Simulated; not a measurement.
# Single-point calculation of GdAl₂Ge₂

- system: GdAl₂Ge₂ (C2/m, 5 atoms in the cell)
- method: DFT PBE, scalar-relativistic, plane waves, PAW, spin-polarised

The structure derives from a Materials Project entry. Figures and captions count atoms from 1; the log counts them from 0 in places.

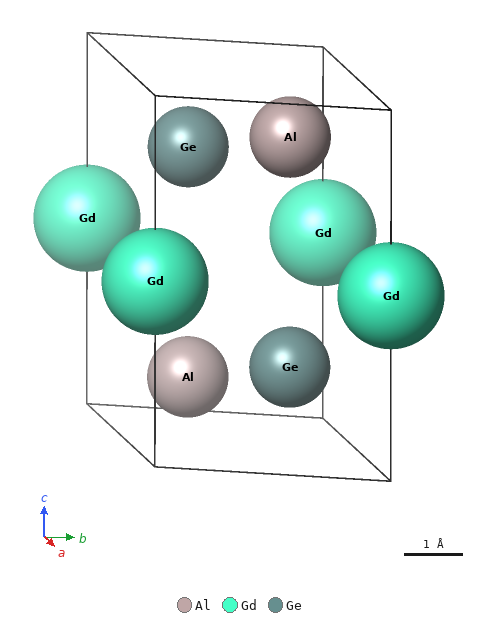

*The input geometry (spheres-only view of the reduced cell, seen slightly off an axis). An atom can appear more than once, as a periodic image.*

Input file:
```yaml
crystal:
  lattice:
    - [3.65873663, -2.14122131, 0.0]
    - [3.65873663, 2.14122131, 0.0]
    - [-0.0261382, 0.0, 6.75874197]
  atoms:
    - { symbol: Al, position: [0.33201399, 0.33201399, 0.85824804] }
    - { symbol: Al, position: [0.66798601, 0.66798601, 0.14175196] }
    - { symbol: Gd, position: [0.0, 0.0, 0.5], spin: 7.0 }
    - { symbol: Ge, position: [0.33265577, 0.33265577, 0.23800659] }
    - { symbol: Ge, position: [0.66734423, 0.66734423, 0.76199341] }
basis:
  ecutwfc: 420
kpoints:
  mp_grid: { grid: [6, 6, 4] }
hamiltonian:
  xc: pbe
scf:
  occupations: { method: gaussian, width: 0.1 }
  lower_state_search: "off"
output:
  forces: true
  stress: true
  eigenvalues: true
  populations: true
  hubbard: { sites: [{ species: Gd, l: f }] }
magnetization:
  spin_polarized: true
```

Launch command:
```bash
dft run input.yaml --threads 8 --pin off --max-ram 14336MiB --backend cpu --events-out ev --progress --plain --runs-dir out
```

Output:
```
Gd: projections on atomic orbitals take those of the free atom [Kr 4d10] 4f7 5s2 5p6 5d1 6s2, of charge +0.00 (hamiltonian.pseudopotentials.projection_atoms); the dataset's partial waves leave at most 2.5e-4 of an orbital's norm unspanned inside its sphere
Engine: dft, aarch64-unknown-linux-gnu
Pseudopotentials: kind: paw
Pseudopotential: Al, paw, valence charge 3, recommended cutoff 420 eV (normal), Al.paw
Pseudopotential: Gd, paw, valence charge 18, recommended cutoff 420 eV (normal), Gd.paw
Pseudopotential: Ge, paw, valence charge 14, recommended cutoff 420 eV (normal), Ge.paw
Functional definition: PBE
  parameter kappa = 0.804
  parameter beta = 0.06672455060314922
  exchange = pbe_x(kappa = kappa, mu = beta*pi^2/3)
  correlation = pbe_c(beta = beta)
Crystal: 5 atoms, lattice volume = 105.898 Å³
Basis set: ecut = 420 eV, 2057 PW (Γ), exchange–correlation on 60×60×96 points (8 copies of the dense FFT grid, shifted against one another)
Bands: 36, of which v1, the nominal top of the filled ones, is band 26 counted from 1 (25 counted from 0)
Symmetry: 4 space group operations
Space group: C2/m (ITA 12), of the structure as read, at distance tolerance 4.7e-5 Å
Magnetic group: BNS 12.58 (UNI 65), of the structure as read, at distance tolerance 4.7e-5 Å
k-points: 47 of 144
Non-local potential: Al, projectors of the file, l = 0: 2, l = 1: 2, l = 2: 1
Non-local potential: Gd, projectors of the file, l = 0: 3, l = 1: 2, l = 2: 2, l = 3: 3
Non-local potential: Ge, projectors of the file, l = 0: 2, l = 1: 2, l = 2: 3, l = 3: 1
PAW form: soft (Blöchl's): semilocal exchange-correlation on the pseudo side does not see the compensation charge
PAW one-centre angular grid: Al, 110 points (default); XC on 64 Gauss nodes
PAW one-centre angular grid: Gd, 590 points (default); XC on 64 Gauss nodes
PAW one-centre angular grid: Ge, 590 points (default); XC on 64 Gauss nodes
Initial density: superposition of atomic densities (chi_scale 0.1, normalization cell, long waves kept (reshape's long-wave potential 0.04 eV rms))
Starting moments: Σ|m| = 7 μB on 1 of 5 sites
Initial wavefunctions: pseudopotential atomic-orbital guess
Functional: x = pbe(κ = 0.804, μ = 0.2195149727645171), c = pbe(β = 0.06672455060314922)
SCF iter   1: F=—  HF=-18997.630099 eV  |F-HF|=—  |Δ(HF+E_count)|=         —  Δρ=1.35e-1 (↑1.35e-1 ↓8.18e-2)  dr2=1.32e1  dr2_m=1.06e1  M=6.235 μB ∫|m|=6.440 μB  β_m=0.20  ethr=3.10e-3  ⟨swp⟩=6.3  Hψ=13487  notcnv=0
Mixer restart at iter 1: flushing history
preconditioner: auto → Kerker (q_TF=auto, 2.423 Å⁻¹)  [metal: Δε(μ)=0.007 eV  Ē_g=15.364 eV  σ=0.100 eV  W_gap=0.04  n_scr=22 (ndim 8)  ℏωp=25.5 eV  f_vac=0.000  D(μ)=17.48/eV (n_scr^D=294)]
spin=Collinear: Kerker preconditioning applied to the charge; magnetization (m = ρ↑ − ρ↓) channel mixes plain (no charge-response kernel on spin).
SCF iter   2: F=—  HF=-18998.271938 eV  |F-HF|=—  |Δ(HF+E_count)|=   6.42e-1  Δρ=1.49e-1 (↑1.01e-1 ↓1.49e-1)  dr2=3.14e0  dr2_m=1.50e1  M=7.389 μB ∫|m|=7.634 μB  β_m=0.40  ethr=3.10e-3  ⟨swp⟩=3.8  Hψ=6935  notcnv=0  defer=206
Mixer restart at iter 2: flushing history
SCF iter   3: F=—  HF=-18997.449971 eV  |F-HF|=—  |Δ(HF+E_count)|=   8.22e-1  Δρ=9.18e-2 (↑6.26e-2 ↓9.18e-2)  dr2=1.92e0  dr2_m=5.62e0  M=7.191 μB ∫|m|=7.450 μB  β_m=0.96  ethr=3.10e-3  ⟨swp⟩=2.5  Hψ=7144  notcnv=0  defer=160
Mixer restart at iter 3: flushing history
SCF iter   4: F=—  HF=-18996.363471 eV  |F-HF|=—  |Δ(HF+E_count)|=    1.09e0  Δρ=2.99e-2 (↑1.08e-2 ↓2.99e-2)  dr2=3.18e0  dr2_m=1.79e-1  M=6.491 μB ∫|m|=6.717 μB  β_m=0.15  ethr=3.10e-3  ⟨swp⟩=2.4  Hψ=6505  notcnv=0  defer=160
Mixer restart at iter 4: flushing history
SCF iter   5: F=—  HF=-18997.183433 eV  |F-HF|=—  |Δ(HF+E_count)|=   8.20e-1  Δρ=2.17e-2 (↑9.03e-3 ↓2.17e-2)  dr2=1.01e0  dr2_m=8.50e-2  M=7.022 μB ∫|m|=7.254 μB  β_m=0.27  ethr=3.10e-3  ⟨swp⟩=2.1  Hψ=4306  notcnv=0  defer=147
Mixer restart at iter 5: flushing history
SCF iter   6: F=—  HF=-18997.456797 eV  |F-HF|=—  |Δ(HF+E_count)|=   2.73e-1  Δρ=1.52e-2 (↑8.58e-3 ↓1.52e-2)  dr2=8.24e-1  dr2_m=3.11e-2  M=6.960 μB ∫|m|=7.184 μB  β_m=0.57  ethr=1.94e-3  ⟨swp⟩=1.5  Hψ=3648  notcnv=0  defer=140
Mixer restart at iter 6: flushing history
SCF iter   7: F=—  HF=-18998.003577 eV  |F-HF|=—  |Δ(HF+E_count)|=   5.47e-1  Δρ=9.11e-3 (↑7.97e-3 ↓9.11e-3)  dr2=6.47e-1  dr2_m=2.04e-3  M=6.894 μB ∫|m|=7.106 μB  β_m=0.30  ethr=1.58e-3  ⟨swp⟩=1.5  Hψ=3474  notcnv=0  defer=140
SCF iter   8: F=—  HF=-18998.713383 eV  |F-HF|=—  |Δ(HF+E_count)|=   7.10e-1  Δρ=1.44e-2 (↑4.49e-3 ↓1.44e-2)  dr2=3.59e-1  dr2_m=3.46e-2  M=7.051 μB ∫|m|=7.243 μB  β_m=1.00  ethr=1.24e-3  ⟨swp⟩=2.1  Hψ=4320  notcnv=0  defer=133
SCF iter   9: F=—  HF=-18998.941033 eV  |F-HF|=—  |Δ(HF+E_count)|=   2.28e-1  Δρ=3.53e-3 (↑3.53e-3 ↓1.64e-3)  dr2=3.68e-2  dr2_m=1.92e-3  M=6.980 μB ∫|m|=7.164 μB  β_m=0.30  ethr=6.91e-4  ⟨swp⟩=2.5  Hψ=5356  notcnv=0  defer=158
SCF iter  10: F=—  HF=-18999.164652 eV  |F-HF|=—  |Δ(HF+E_count)|=   2.24e-1  Δρ=2.38e-3 (↑2.38e-3 ↓1.39e-3)  dr2=1.27e-2  dr2_m=1.94e-3  M=6.970 μB ∫|m|=7.151 μB  β_m=0.30  ethr=7.07e-5  ⟨swp⟩=2.4  Hψ=5926  notcnv=0  defer=157
Mixer restart at iter 10: flushing history
spin-set hold released at iteration 10 (site moments contracting): the magnetisation degrees of freedom join the quasi-Newton model from the next iteration; the mixer history was flushed
SCF iter  11: F=—  HF=-18999.277640 eV  |F-HF|=—  |Δ(HF+E_count)|=   1.13e-1  Δρ=1.67e-3 (↑1.67e-3 ↓1.38e-3)  dr2=6.70e-3  dr2_m=1.35e-3  M=6.966 μB ∫|m|=7.144 μB  β_m=0.65  ethr=2.44e-5  ⟨swp⟩=2.0  Hψ=5803  notcnv=0  defer=157
SCF iter  12: F=—  HF=-18999.398820 eV  |F-HF|=—  |Δ(HF+E_count)|=   1.21e-1  Δρ=4.94e-3 (↑1.19e-3 ↓4.94e-3)  dr2=4.18e-2  dr2_m=3.89e-3  M=7.035 μB ∫|m|=7.197 μB  β_m=0.45  ethr=1.29e-5  ⟨swp⟩=2.4  Hψ=6296  notcnv=0  defer=157
SCF iter  13: F=—  HF=-18999.392009 eV  |F-HF|=—  |Δ(HF+E_count)|=   6.81e-3  Δρ=7.04e-4 (↑3.53e-4 ↓7.04e-4)  dr2=1.72e-3  dr2_m=7.95e-5  M=6.984 μB ∫|m|=7.152 μB  β_m=0.73  ethr=1.29e-5  ⟨swp⟩=2.0  Hψ=6132  notcnv=0  defer=157
SCF iter  14: F=—  HF=-18999.392007 eV  |F-HF|=—  |Δ(HF+E_count)|=   1.93e-6  Δρ=2.67e-4 (↑2.31e-4 ↓2.67e-4)  dr2=6.40e-4  dr2_m=1.11e-5  M=6.978 μB ∫|m|=7.146 μB  β_m=0.86  ethr=3.31e-6  ⟨swp⟩=1.1  Hψ=3680  notcnv=0  defer=155
SCF iter  15: F=—  HF=-18999.392197 eV  |F-HF|=—  |Δ(HF+E_count)|=   1.90e-4  Δρ=6.77e-4 (↑1.60e-4 ↓6.77e-4)  dr2=1.01e-3  dr2_m=8.15e-5  M=6.968 μB ∫|m|=7.137 μB  β_m=0.93  ethr=1.23e-6  ⟨swp⟩=2.0  Hψ=4350  notcnv=0  defer=155
SCF iter  16: F=—  HF=-18999.392161 eV  |F-HF|=—  |Δ(HF+E_count)|=   3.66e-5  Δρ=3.60e-4 (↑5.96e-5 ↓3.60e-4)  dr2=1.13e-4  dr2_m=3.88e-5  M=6.977 μB ∫|m|=7.145 μB  β_m=0.97  ethr=1.23e-6  ⟨swp⟩=2.0  Hψ=4062  notcnv=0  defer=155
SCF iter  17: F=—  HF=-18999.392164 eV  |F-HF|=—  |Δ(HF+E_count)|=   3.08e-6  Δρ=1.58e-4 (↑3.01e-5 ↓1.58e-4)  dr2=3.35e-5  dr2_m=4.90e-6  M=6.977 μB ∫|m|=7.145 μB  β_m=0.98  ethr=2.17e-7  ⟨swp⟩=2.0  Hψ=5658  notcnv=0  defer=155
SCF iter  18: F=—  HF=-18999.392168 eV  |F-HF|=—  |Δ(HF+E_count)|=   4.27e-6  Δρ=5.55e-5 (↑1.82e-5 ↓5.55e-5)  dr2=3.08e-6  dr2_m=9.27e-7  M=6.975 μB ∫|m|=7.143 μB  β_m=0.76  ethr=6.45e-8  ⟨swp⟩=2.1  Hψ=5538  notcnv=0  defer=156
SCF iter  19: F=—  HF=-18999.392167 eV  |F-HF|=—  |Δ(HF+E_count)|=   1.04e-6  Δρ=4.13e-5 (↑5.86e-6 ↓4.13e-5)  dr2=1.86e-6  dr2_m=4.61e-7  M=6.975 μB ∫|m|=7.143 μB  β_m=0.88  ethr=5.92e-9  ⟨swp⟩=2.0  Hψ=4182  notcnv=0  defer=156
SCF iter  20: F=-18999.392167 eV  HF=-18999.392167 eV  |F-HF|=3.37e-8  |Δ(HF+E_count)|=   2.11e-7  Δρ=4.18e-6 (↑1.24e-6 ↓4.18e-6)  dr2=2.86e-8  dr2_m=3.18e-9  M=6.975 μB ∫|m|=7.144 μB  ethr=1.92e-10  ⟨swp⟩=9.7  Hψ=15213  notcnv=0
SCF 1 converged in 20 iterations: F = -18999.392167 eV  dr2 = 2.86e-8
  greatest PAW one-centre occupation: 0.999 electrons in one spin orbital (limit 2), on the Gd atom at site 2 (counted from 0), in its partial waves of l = 0
```

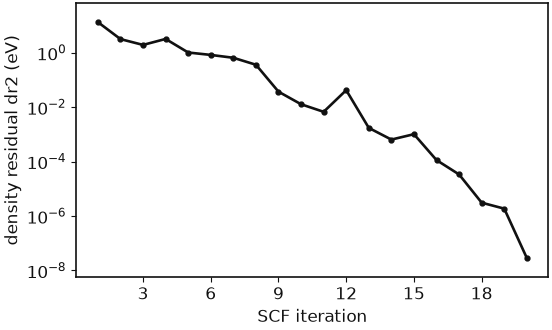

*Convergence of the self-consistent field: density residual dr2 against the SCF iteration.*

The residual comes down, with one marked jump up, by a factor of about 6, at step 12.

```
SCF converged after 20 iterations
Magnetization: 6.9754 μB (29.4877 up, 22.5123 down)
Absolute magnetization: 7.1438 μB (∫|ρ↑−ρ↓|, with the PAW one-centre terms)
Spin contamination: 0.0563 ħ² per cell (⟨S²⟩ above its minimum at these occupations)
Per-site moments (μB) at R_I (Å): [(-0.007271698385464037, 1.0479403847751754), (-0.007271698385463795, 1.0479403847751754), (6.908518175720181, 1.2439631497970982), (-0.016417423921901736, 1.0479403847751754), (-0.016417423921902197, 1.0479403847751754)]
Free energy (F): -18999.392167 eV
Harris-Foulkes:  -18999.392167 eV  (|F-HF|=3.37e-8)
Internal energy: -18999.379770 eV  (E = F + TS)
E sigma→0 (E₀):  -18999.385969 eV
Entropy (-TS):   -0.012397 eV (-2.479 meV/atom)
Fermi energy:    10.379794 eV
--- Per-component energies (eV) ---
  E_band       = -283.642068
  E_kinetic    = 671.026028
  E_local      = -7571.401344  (includes V_loc(G=0)·N_el)
  E_nonlocal   = 1150.682526
  E_hartree    = 3323.338591
  E_xc         = -464.367073
  E_vxc        = -440.909238  (∫ρ·V_xc dr)
  E_paw        = -11425.728999  (= ΣΔE_a)
  E_vpaw       = -739.721159  (= ΣTr[D̂ρ^β])
  E_aug_tail   = 0.000590  (compensation charges beyond the density's cutoff)
  E_ewald      = -4682.930089
  E_smearing   = -0.012397  (= −TS)
  E_closure    = -0.000000  (closes the sum)
  Σ components = -18999.392167   (vs F -18999.392167, Δ=0.00e0)
--- Forces (eV/Å), atoms counted from 1 ---
  atom   1  Al     0.04225402    -0.00000000    -0.05475862
  atom   2  Al    -0.04225402     0.00000000     0.05475862
  atom   3  Gd     0.00000000     0.00000000     0.00000000
  atom   4  Ge     0.05159150    -0.00000000     0.19463479
  atom   5  Ge    -0.05159150     0.00000000    -0.19463479
  max |Σ_I F_I| component: 1.39e-17 eV/Å
--- Stress (GPa, compression-positive) ---
        1.664442       0.000000       0.066963
        0.000000       0.740167       0.000000
        0.066961       0.000000       0.549591
  P = ⅓ Tr σ = 0.9847 GPa (9.847 kbar)
--- Band table (eV; the first three rows and the last of 94) ---
  k-point 0 ↑: bands = ["-35.0524", "-14.0974", "-14.0967", "-14.0880", "-14.0876", "-14.0693", "-14.0673", "-14.0581", "-14.0569", "-14.0562", "-14.0551", "-12.5907", "-12.4512", "-12.4502", "-1.1943", "1.0278", "4.5327", "5.5711", "5.5717", "5.5748", "5.5984", "5.5993", "5.6221", "5.6607", "7.8061", "7.9313", "9.4716", "10.0150", "10.1257", "10.7848", "10.9678", "10.9715", "11.0019", "11.7669", "11.8420", "11.9053"]
  k-point 1 ↑: bands = ["-35.0524", "-14.0988", "-14.0981", "-14.0868", "-14.0863", "-14.0691", "-14.0674", "-14.0579", "-14.0570", "-14.0559", "-14.0552", "-12.5912", "-12.4512", "-12.4503", "-1.0354", "0.6128", "5.1689", "5.5680", "5.5706", "5.5987", "5.5998", "5.6091", "5.6607", "5.6893", "7.9909", "8.1133", "8.8861", "9.3663", "9.4743", "9.7241", "10.8340", "10.8640", "11.2762", "12.4956", "12.5598", "12.9369"]
  k-point 2 ↑: bands = ["-35.0524", "-14.0999", "-14.0993", "-14.0859", "-14.0853", "-14.0688", "-14.0675", "-14.0573", "-14.0573", "-14.0555", "-14.0554", "-12.5917", "-12.4512", "-12.4503", "-0.7923", "0.1648", "5.4568", "5.5649", "5.5680", "5.5991", "5.6003", "5.6157", "5.6607", "6.7777", "7.2552", "8.4394", "8.5468", "8.6395", "8.7682", "9.7125", "10.6750", "10.7215", "11.2609", "13.2427", "13.6340", "13.7238"]
  k-point 46 ↓: bands = ["-31.9959", "-14.0968", "-14.0898", "-14.0891", "-14.0881", "-14.0701", "-14.0686", "-14.0626", "-14.0615", "-14.0608", "-14.0586", "-10.4244", "-10.3242", "-10.2739", "0.4623", "1.4486", "4.1488", "4.2569", "6.8842", "7.3684", "8.6334", "9.1348", "9.7898", "9.9491", "10.6231", "10.7101", "10.7348", "10.7383", "10.7604", "10.9243", "11.2258", "12.1300", "12.1504", "12.6866", "14.1211", "14.3893"]
--- Löwdin populations: 5 sites ---
  site symbol       q [e]    m [muB]
     0     Al      2.6962    -0.0137
     1     Al      2.6962    -0.0137
     2     Gd     17.5905     7.0697
     3     Ge     14.4432    -0.0320
     4     Ge     14.4432    -0.0320
  spilling = 0.002515 (of n_electrons = 52.000000)
--- Occupation matrices: 1 shell (Löwdin-built; ε = 2.00e-2, provisional) ---
  Gd2 f_4F: site group C2h (2/m)
  Gd2 f_4F up     Tr n = 6.9930  λ = 0.999 0.999 0.999 0.999 0.999 0.999 1.000  [7× z3 0.14 Bu(0.57)]
  Gd2 f_4F dn     Tr n = 0.1926  λ = 0.010 0.017 0.020 0.020 0.032 0.032 0.060  [6× yz2 0.17 Au(0.50) | x(x2-3y2) 0.99 Bu(1.00)]
  Tr n, λ and their labels are of the run-group-symmetrised matrices; stabiliser: 4 of 8 elements of G0×{1,Θ} (closed), max defect 4.5e-15 at τ = 4.2e-3
```

File populations.tsv:
```
# site	symbol	l	j	q_up	q_dn
# orbitals = lowdin
# n_electrons = 52.000000
# spilling = 0.002515
# projection_atom_Gd: [Kr 4d10] 4f7 5s2 5p6 5d1 6s2
0	Al	0_3S	-	0.419279	0.424637
0	Al	1_3P	-	0.921937	0.930322
1	Al	0_3S	-	0.419279	0.424637
1	Al	1_3P	-	0.921937	0.930322
2	Gd	0_5S	-	0.979108	0.982113
2	Gd	0_6S	-	0.180587	0.164113
2	Gd	1_5P	-	2.987029	2.979484
2	Gd	2_5D	-	1.190374	0.942082
2	Gd	3_4F	-	6.993020	0.192628
3	Ge	0_4S	-	0.637686	0.647108
3	Ge	1_4P	-	1.570826	1.593545
3	Ge	2_3D	-	4.997064	4.996945
4	Ge	0_4S	-	0.637686	0.647108
4	Ge	1_4P	-	1.570826	1.593545
4	Ge	2_3D	-	4.997064	4.996945
```

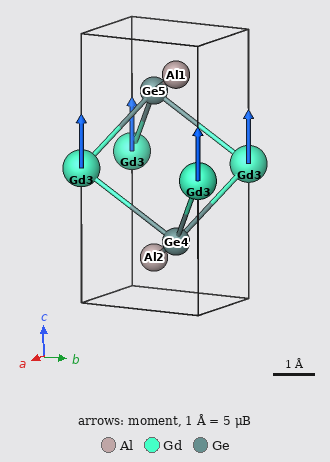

*Magnetic moments of the sites as blue arrows (ball-and-stick view of the reduced cell, seen slightly off an axis; atoms are numbered from 1 in the order of the input); small moments hardly show. The run is collinear, so the axis drawn is arbitrary.*

Site moments: Gd3 (6.91 μB). They are counted near the atoms and needn't add up to the moment of the cell.

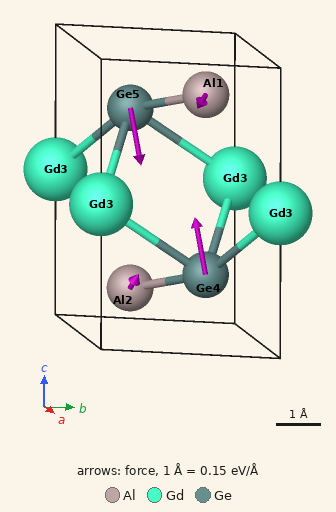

*Forces on the atoms as pink arrows (ball-and-stick view of the reduced cell, seen slightly off an axis; atoms are numbered from 1 in the order of the input).*

The largest act on Ge4, Ge5 (0.20 eV/Å); Al1, Al2 (0.07 eV/Å). The geometry is not a stationary point of this energy.

Results in brief:

- outcome: converged
- space group (tolerance 0.01 Å): C2/m (12)
- electrons treated: 52
- free energy: −18999.3922 eV
- Fermi energy: 10.380 eV
- gap on the k-point mesh: none (metallic)
- net moment of the cell: 6.98 μB
- integrated absolute moment: 7.14 μB
- pressure: 0.98 GPa
- largest force (length of the vector): 0.201 eV/Å
- hardware: 8 threads of Arm Neoverse V2, 24 GiB of memory available, shared host
- wall time: 5.3 s (CPU time 38 s)
- peak memory: 0.7 GiB

Notes:

The electronic state found may not be the lowest one.
